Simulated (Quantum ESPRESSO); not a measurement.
# Be: near-edge structure at the K edge

Be, cubic, space group Im3̄m (No. 229), with a = 2.506 Å. Nearest to the absorbing atom are 14 Be at 2.17 to 2.51 Å. Quantum ESPRESSO's XSpectra gave the spectrum, with LDA and dipole transitions into the empty bands. One of the 27 atoms of the repeated cell carries a core hole, and the excited electron sits in the lowest empty state. The lines are broadened by a Lorentzian of 0.4 eV half width that widens to 1.75 eV at 25 eV.

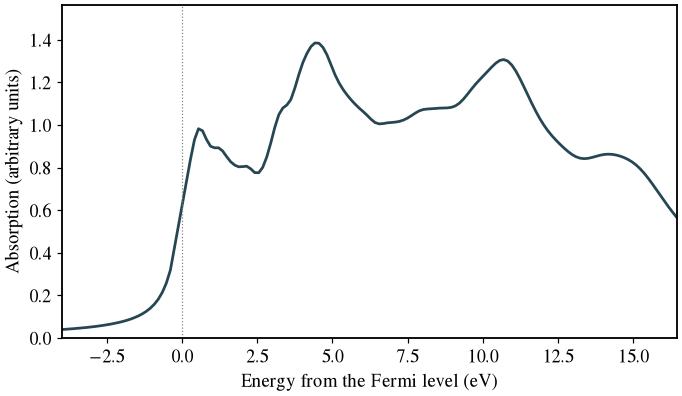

The strongest maximum lies 4.5 eV above the Fermi level; further maxima stand at 0.6 eV, 10.7 eV and 14.2 eV. Half of the greatest height is reached at 0.1 eV. The holes repeat every 6.5 Å, close enough that they may still act on each other. This is not the usual form of Be, which has the space group P6₃/mmc.

Values given without a source come from calculations.

Run times and hardware (LDA, Be, cutoff 40 Ry), all on 8 MPI ranks of Intel Xeon 6975P-C (Granite Rapids), shared host:

| program | run | atoms | k-mesh | core hole | wall time |
| --- | --- | --- | --- | --- | --- |
| Quantum ESPRESSO's pw.x | SCF | 1 | 15×15×15 | – | 1.5 s |
| Quantum ESPRESSO's pw.x | SCF | 27 | 5×5×5 | XCH | 24 s |
| Quantum ESPRESSO's xspectra.x | absorption spectrum | 27 | 6×6×6 | XCH | 99 s |

Each time is that of one step. Some steps read the files of earlier runs, which need not all be listed here.

[This study's Quantum ESPRESSO runs used version 7.5.]
